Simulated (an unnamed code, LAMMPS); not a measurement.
# Water on KCl(100), from a frame at 300 K (164 atoms): geometry optimisation

Wanted: the relaxed structure of water on KCl(100), from a frame at 300 K (164 atoms) and its electronic structure.

Main program and level: unnamed code; Kohn-Sham DFT, PBE+D3(BJ), PAW (set soft_2), plane waves.

## (1) The starting structure

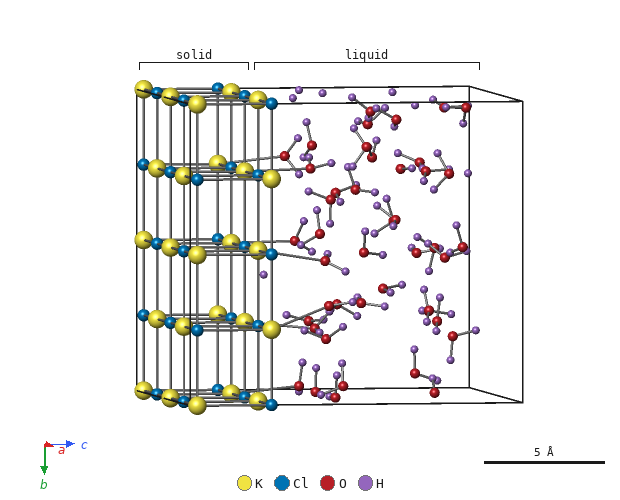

Start, viewed from the side, with the c axis across the page; potassium yellow, chlorine blue, oxygen red, hydrogen purple. Bonds to atoms that aren't drawn are left out. Some periodic images of atoms are drawn too.

The cell holds 164 atoms: 16 K, 16 Cl, 44 O and 88 H. Its edges and angles: a = 12.580 Å, b = 12.580 Å, c = 14.087 Å, α = 90.0°, β = 90.0°, γ = 90.0°. It derives from KCl (KCl(100), 2 layers, 2 x 2 surface cells, a = 6.29 A). 44 H2O placed at random, at 0.997 g/cm³, on a fixed slab of KCl(100), 2 layers, 2 x 2 surface cells, a = 6.29 Å, filling the gap to the slab's periodic image; overlaps pushed apart, then 10 ps at 400 K with Joung-Cheatham ions (J. Phys. Chem. B 112, 9020 (2008)); SPC/E water (Berendsen, Grigera and Straatsma, J. Phys. Chem. 91, 6269 (1987)). Snapshot after 20 ps at 300 K and fixed volume. Regions: solid, 32 atoms (16 K and 16 Cl); liquid, 132 atoms (44 O and 88 H).

Limits known from the start: The network of contacts between molecules at the start is that of the classical potential that made the cell. The Brillouin zone is sampled at Γ only, in a cell whose shortest periodic width is 13 Å.

## (2) The classical run that made the cell

A classical potential makes the cell.

This step: classical MD, Joung-Cheatham ions (J. Phys. Chem. B 112, 9020 (2008)); SPC/E water (Berendsen, Grigera and Straatsma, J. Phys. Chem. 91, 6269 (1987)) (LAMMPS 22 Jul 2025 - Update 4).

File in.lmp:

```
# water on KCl(100)
units real
atom_style full
boundary p p p
bond_style harmonic
angle_style harmonic
dihedral_style opls
improper_style harmonic
special_bonds lj 0 0 0.5 coul 0 0 0.75
read_data data.lmp
group solid id <= 32
group liq subtract all solid
fix hold solid setforce 0 0 0
neigh_modify exclude group solid solid
neigh_modify delay 0 every 1 check yes one 4000
comm_modify cutoff 12.0
timestep 0.5
thermo_style custom step time temp pe press density
compute tl liq temp
thermo_modify temp tl
thermo_modify norm yes
# push overlapping molecules apart
pair_style soft 2.6
pair_coeff * * 0.0
variable a equal ramp(1,60)
fix ad all adapt 1 pair soft a * * v_a
velocity liq create 400 35097 mom yes dist gaussian
fix lim liq nve/limit 0.03
fix lan liq langevin 400 400 50 35098 zero yes
thermo 1000
run 3000 post no
unfix ad
pair_style lj/cut/coul/long 9.0
pair_modify mix arithmetic
# [... 23 lines left out ...]
compute msd liq msd com yes
thermo 5000
fix md liq nvt temp 300 300 100
run 20000 post no
print "== T300: mean square displacement over the hold $(c_msd[4]:%.2f) A^2"
unfix md
uncompute msd
write_dump all custom T300.dump id type xs ys zs modify sort id
```

The run is started by

```sh
> lmp -in in.lmp -log none -nocite
```

Numbers of over 12 decimals in the logs are rounded to 6 here.

The log of the run:

```text
LAMMPS (22 Jul 2025 - Update 4)
Reading data file ...
  orthogonal box = (0 0 0) to (12.58 12.58 14.08718)
  164 atoms
  orthogonal box = (0 0 0) to (12.58 12.58 14.08718)
  88 bonds
  44 angles
WARNING: Temperature for thermo pressure is not for group all
   Step          Time           Temp          PotEng         Press         Density
         0   0              400            0.24106492     6124.7214      1.4788322
      1000   500            383.11964      0.6102265      12534.735      1.4788322
      2000   1000           409.83724      0.6176131      22139.743      1.4788322
      3000   1500           378.23626      0.58976201     22338.343      1.4788322
PPPM initialization ...
  G vector (1/distance) = 0.30262501
  grid = 8 8 9
  estimated relative force accuracy = 7.432973e-05
WARNING: Neighbor exclusions used with KSpace solver may give inconsistent Coulombic energies
   Step          Time           Temp          PotEng         Press         Density
      3000   1500           378.23626     -7.7363544      74230.016      1.4788322
      3100   1550           378.23626     -14.475525      2874.5555      1.4788322
      3200   1600           378.23626     -14.683627      3353.1114      1.4788322
[... 11 lines left out ...]
      1000   500            356.82135     -13.755407     -4813.8167      1.4788322
      2000   1000           353.87116     -13.754871      4121.6513      1.4788322
WARNING: Neighbor exclusions used with KSpace solver may give inconsistent Coulombic energies
   Step          Time           Temp          PotEng         Press         Density
      2000   1000           532.84049     -14.20011      -6531.5753      1.4788322
[... 5 lines left out ...]
WARNING: Neighbor exclusions used with KSpace solver may give inconsistent Coulombic energies
   Step          Time           Temp          PotEng         Press         Density
[... 4 lines left out ...]
WARNING: Neighbor exclusions used with KSpace solver may give inconsistent Coulombic energies
   Step          Time           Temp          PotEng         Press         Density
[... 2 lines left out ...]
     25000   24000          293.64438     -14.410189      4211.1226      1.4788322
     30000   29000          302.43652     -14.3276        3188.9491      1.4788322
     35000   34000          329.38774     -14.343898      3669.9708      1.4788322
     37000   36000          311.88173     -14.433632      2637.9464      1.4788322
== T300: mean square displacement over the hold 6.24 A^2
```

The input also reads data.lmp (atoms, bonds and types; not printed here).

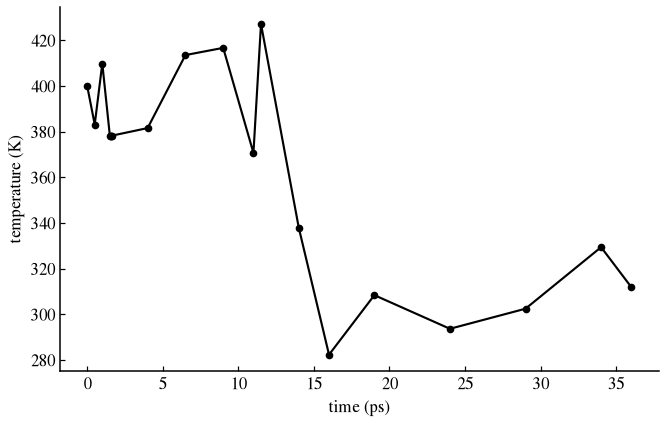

Temperature, plotted against time.

## (3) Single point at the start

A single point comes first, to see the forces before anything moves.

File input.yaml:

```yaml
crystal:
  lattice:
    - [12.58, 0.0, 0.0]
    - [0.0, 12.58, 0.0]
    - [0.0, 0.0, 14.08718]
  atoms:
    - { symbol: K, position: [0.0, 0.0, 0.0] }
    - { symbol: Cl, position: [0.25, 0.0, 0.0] }
    - { symbol: K, position: [0.0, 0.25, 0.22325] }
    - { symbol: Cl, position: [0.25, 0.25, 0.22325] }
    - { symbol: K, position: [0.25, 0.0, 0.22325] }
    - { symbol: Cl, position: [0.0, 0.0, 0.22325] }
    - { symbol: K, position: [0.25, 0.25, 0.0] }
    - { symbol: Cl, position: [0.0, 0.25, 0.0] }
    - { symbol: K, position: [0.0, 0.5, 0.0] }
    - { symbol: Cl, position: [0.25, 0.5, 0.0] }
    - { symbol: K, position: [0.0, 0.75, 0.22325] }
    - { symbol: Cl, position: [0.25, 0.75, 0.22325] }
    - { symbol: K, position: [0.25, 0.5, 0.22325] }
    - { symbol: Cl, position: [0.0, 0.5, 0.22325] }
    - { symbol: K, position: [0.25, 0.75, 0.0] }
    - { symbol: Cl, position: [0.0, 0.75, 0.0] }
    - { symbol: K, position: [0.5, 0.0, 0.0] }
    - { symbol: Cl, position: [0.75, 0.0, 0.0] }
    - { symbol: K, position: [0.5, 0.25, 0.22325] }
    - { symbol: Cl, position: [0.75, 0.25, 0.22325] }
    - { symbol: K, position: [0.75, 0.0, 0.22325] }
    - { symbol: Cl, position: [0.5, 0.0, 0.22325] }
    - { symbol: K, position: [0.75, 0.25, 0.0] }
    - { symbol: Cl, position: [0.5, 0.25, 0.0] }
    - { symbol: K, position: [0.5, 0.5, 0.0] }
    - { symbol: Cl, position: [0.75, 0.5, 0.0] }
    - { symbol: K, position: [0.5, 0.75, 0.22325] }
    - { symbol: Cl, position: [0.75, 0.75, 0.22325] }
    - { symbol: K, position: [0.75, 0.5, 0.22325] }
    - { symbol: Cl, position: [0.5, 0.5, 0.22325] }
    - { symbol: K, position: [0.75, 0.75, 0.0] }
    - { symbol: Cl, position: [0.5, 0.75, 0.0] }
    [... 126 atom lines left out ...]
    - { symbol: O, position: [0.86208, 0.39657, 0.61804] }
    - { symbol: H, position: [0.82874, 0.35055, 0.56841] }
    - { symbol: H, position: [0.93698, 0.41319, 0.59948] }
    - { symbol: O, position: [0.223, 0.97808, 0.43118] }
    - { symbol: H, position: [0.14769, 0.99978, 0.44305] }
    - { symbol: H, position: [0.23015, 0.89957, 0.44034] }
kpoints:
  mp_grid: { grid: [1, 1, 1] }
hamiltonian:
  xc: pbe
  dispersion: d3bj
scf:
  occupations: { method: fixed }
output:
  forces: true
  stress: true
  populations: intrinsic
  dos:
    method: { smearing: { sigma: 0.1 } }
    de: 0.1
    projected:
      site_lists:
        Cl: [Cl]
        H: [H]
        K: [K]
        O: [O]
        solid: [0, 1, 2, 3, 4, 5, 6, 7, 8, 9, 10, 11, 12, 13, 14, 15, 16, 17, 18, 19, 20, 21, 22, 23, 24, 25, 26, 27, 28, 29, 30, 31]
  eigenvalues: true
```

The run is started by

```sh
> dft run input.yaml --threads 4 --pin off --max-ram 8192MiB --backend cpu --events-out ev --progress --plain --runs-dir out
```

The log of the run:

```text
Engine: dft, aarch64-unknown-linux-gnu
Pseudopotentials: kind: paw
Pseudopotential: K, paw, valence charge 9, recommended cutoff 420 eV (normal), K.paw
Pseudopotential: Cl, paw, valence charge 7, recommended cutoff 420 eV (normal), Cl.paw
Pseudopotential: O, paw, valence charge 6, recommended cutoff 420 eV (normal), O.paw
Pseudopotential: H, paw, valence charge 1, recommended cutoff 420 eV (normal), H.paw
[... 5 lines on functional and potentials left out ...]
Crystal: 164 atoms, lattice volume = 2229.386 Å³
Basis set: ecut = 420 eV, 43611 PW (Γ), exchange–correlation on 180×180×192 points (8 copies of the dense FFT grid, shifted against one another)
Bands: 468, of which v1, the nominal top of the filled ones, is band 304 counted from 1 (303 counted from 0)
Symmetry: 1 space group operations
Space group: P1 (ITA 1), of the structure as read, at distance tolerance 1.3e-4 Å
k-points: 1
[... 9 lines on functional and potentials left out ...]
Initial density: superposition of atomic densities (neutral atoms: chi_scale 0, normalization atom), corrected by the library's trained network
Initial wavefunctions: pseudopotential atomic-orbital guess
Functional: x = pbe(κ = 0.804, μ = 0.219515), c = pbe(β = 0.066725)
SCF iter   1: F=—  HF=-68330.348196 eV  |F-HF|=—  |Δ(HF+E_count)|=         —  Δρ=2.19e-3  dr2=1.53e-1  ethr=1.77e-3  ⟨swp⟩=5.0  Hψ=1678  notcnv=0  defer=162
preconditioner: auto → Resta (q_TF=auto, 2.197 Å⁻¹)  ε∞=2.3  [insulator: Δε(μ)=4.036 eV  Ē_g=16.289 eV  n_scr=396 (ndim 8)  ℏωp=18.9 eV  f_vac=0.170  ε∞_Penn≈2.3]
SCF iter   2: F=—  HF=-68330.270543 eV  |F-HF|=—  |Δ(HF+E_count)|=   7.77e-2  Δρ=1.04e-3  dr2=3.16e-2  ethr=2.52e-5  ⟨swp⟩=2.0  Hψ=721  notcnv=0  defer=162
SCF iter   3: F=—  HF=-68330.247268 eV  |F-HF|=—  |Δ(HF+E_count)|=   2.33e-2  Δρ=4.62e-4  dr2=7.63e-3  ethr=5.21e-6  ⟨swp⟩=3.0  Hψ=602  notcnv=0  defer=162
SCF iter   4: F=—  HF=-68330.245012 eV  |F-HF|=—  |Δ(HF+E_count)|=   2.26e-3  Δρ=1.64e-4  dr2=6.97e-4  ethr=1.25e-6  ⟨swp⟩=3.0  Hψ=602  notcnv=0  defer=162
SCF iter   5: F=—  HF=-68330.245040 eV  |F-HF|=—  |Δ(HF+E_count)|=   2.86e-5  Δρ=6.17e-5  dr2=8.02e-5  ethr=1.15e-7  ⟨swp⟩=2.0  Hψ=601  notcnv=0  defer=162
SCF iter   6: F=—  HF=-68330.246292 eV  |F-HF|=—  |Δ(HF+E_count)|=   1.25e-3  Δρ=3.02e-5  dr2=1.50e-5  ethr=1.32e-8  ⟨swp⟩=2.0  Hψ=772  notcnv=0  defer=158
SCF iter   7: F=—  HF=-68330.246292 eV  |F-HF|=—  |Δ(HF+E_count)|=   1.79e-7  Δρ=7.70e-6  dr2=1.06e-6  ethr=2.47e-9  ⟨swp⟩=2.0  Hψ=594  notcnv=0  defer=158
SCF iter   8: F=—  HF=-68330.246293 eV  |F-HF|=—  |Δ(HF+E_count)|=   1.27e-6  Δρ=3.13e-6  dr2=1.76e-7  ethr=1.74e-10  ⟨swp⟩=2.0  Hψ=597  notcnv=0  defer=158
SCF iter   9: F=-68330.246293 eV  HF=-68330.246293 eV  |F-HF|=4.71e-9  |Δ(HF+E_count)|=   1.46e-8  Δρ=1.17e-6  dr2=2.38e-8  ethr=1.64e-11  ⟨swp⟩=22.0  Hψ=3866  notcnv=0
SCF 1 converged in 9 iterations: F = -68330.246293 eV  dr2 = 2.38e-8
  greatest PAW one-centre occupation: 0.987 electrons in one spin orbital (limit 2), on the K atom at site 12 (counted from 0), in its partial waves of l = 0
SCF converged after 9 iterations
Free energy (F): -68330.246293 eV
Harris-Foulkes:  -68330.246293 eV  (|F-HF|=4.71e-9)
Internal energy: -68330.246293 eV  (E = F + TS)
E sigma→0 (E₀):  -68330.246293 eV
Fermi energy:    -0.450574 eV
--- Per-component energies (eV) ---
  E_band       = -5338.947803
  E_kinetic    = 15542.054427
  E_local      = -40448.550463  (includes V_loc(G=0)·N_el)
  E_nonlocal   = 2920.276286
  E_hartree    = 14213.709287
  E_xc         = -7884.882725
  E_vxc        = -9712.840576  (∫ρ·V_xc dr)
  E_paw        = -30083.295400  (= ΣΔE_a)
  E_vpaw       = -2067.306780  (= ΣTr[D̂ρ^β])
  E_aug_tail   = 0.009177  (compensation charges beyond the density's cutoff)
  E_ewald      = -22578.802277
  E_disp       = -10.764604  (pairwise vdW)
  E_smearing   = -0.000000  (= −TS)
  E_closure    = -0.000000  (closes the sum)
  Σ components = -68330.246293   (vs F -68330.246293, Δ=0.00e0)
--- Forces (eV/Å), atoms counted from 1 ---
  atom   1  K      0.10838985     0.04353442    -0.01646662
  atom   2  Cl    -0.04359532    -0.09214066     0.02973695
  atom   3  K      0.11634130     0.04304623     0.23391010
  atom   4  Cl     0.03323489    -0.00681597    -0.16959262
  atom   5  K     -0.00512947     0.14676956     0.12686186
  atom   6  Cl    -0.08917484    -0.09305825     0.06824867
  atom   7  K     -0.06371626    -0.02437152    -0.11938702
  atom   8  Cl    -0.08740113    -0.07683218     0.02751714
  atom   9  K     -0.04135591    -0.10543150    -0.02536961
  atom  10  Cl    -0.03470965     0.06985718     0.02699286
  atom  11  K     -0.01415089     0.13369009    -0.19702799
  atom  12  Cl    -0.05438107     0.00167632     0.27865983
  atom  13  K     -0.01047835    -0.12606320     0.01425487
  atom  14  Cl     0.03454690     0.19296372     0.04062330
[...]
atom 163  H      0.99767208    -1.09749329    -0.13003823
  atom 164  H     -0.52374838     0.54037093     0.17470419
  max |Σ_I F_I| component: 9.99e-5 eV/Å
--- Stress (GPa, compression-positive) ---
       -1.838668      -0.129145       0.041993
       -0.129145      -1.275203       0.105867
        0.041993       0.105867      -1.673923
  P = ⅓ Tr σ = -1.5959 GPa (-15.959 kbar)
--- Band table (eV) ---
  k-point 0: bands = ["-28.4091", "-28.3447", "-28.2976", "-28.1328", [... 452 levels ...], "10.3709", "10.4141", "10.4331", "10.4549", "10.4775", "10.5515", "10.5626", "10.5785", "10.5939", "10.6447", "10.6675", "10.6763"]
--- intrinsic populations: 164 sites ---
  site symbol       q [e]
     0      K      8.2137
     1     Cl      7.7322
     2      K      8.2156
[...]
163      H      0.6253
  spilling = 0.000000 (of n_electrons = 608.000000)
```

Wall time 47 s (4 threads of Arm Neoverse V2, shared host); peak memory 3 GiB.

Reading the cycles: dr2 is the Hartree energy of the density residual (eV), the measure of convergence; HF is the Harris–Foulkes estimate of the energy, which meets the free energy F at convergence.

Read from the output:

```yaml
free_energy: -68330.2463 eV
free_energy_per_atom: -416.6478 eV/atom
scf_cycles: 9
pressure: -1.596 GPa
r_m_s_force_component: 0.4725 eV/Å
longest_force: 1.591 eV/Å
fermi_energy: -0.4506 eV
spacing_of_highest_filled_and_lowest_empty_level: 4.119 eV
```

The r.m.s. force component of 0.47 eV/Å and the pressure of -1.6 GPa set the starting point.

Neighbours are counted within 1.21 Å (H-O), 3.18 Å (O-K), 3.57 Å (Cl-K).

Length of the force by element and coordination:

| element | coordination | atoms | mean length of the force (eV/Å) | spread | least | most |
| --- | --- | --- | --- | --- | --- | --- |
| Cl | all | 16 | 0.168 | 0.0933 | 0.0578 | 0.404 |
| H | all | 88 | 0.932 | 0.340 | 0.204 | 1.59 |
| K | all | 16 | 0.200 | 0.0666 | 0.0659 | 0.302 |
| K | 5 | 2 | 0.242 | 0.0287 | 0.213 | 0.271 |
| K | 6 | 14 | 0.194 | 0.0684 | 0.0659 | 0.302 |
| O | all | 44 | 0.652 | 0.268 | 0.190 | 1.55 |
| O | 2 | 30 | 0.688 | 0.293 | 0.190 | 1.55 |
| O | 3 | 14 | 0.575 | 0.180 | 0.315 | 0.854 |

(Part 1 of 4 ends here.)

[Logs are printed without paths, hosts, clocks, repeated set-up lines and the standing remarks that a program may print on its own settings, such as how far it seeks lower states.]

[Hosts, paths, dates, database ids (printed as entryN), source tags and the programs' standing remarks are cut or masked in the printed files.]
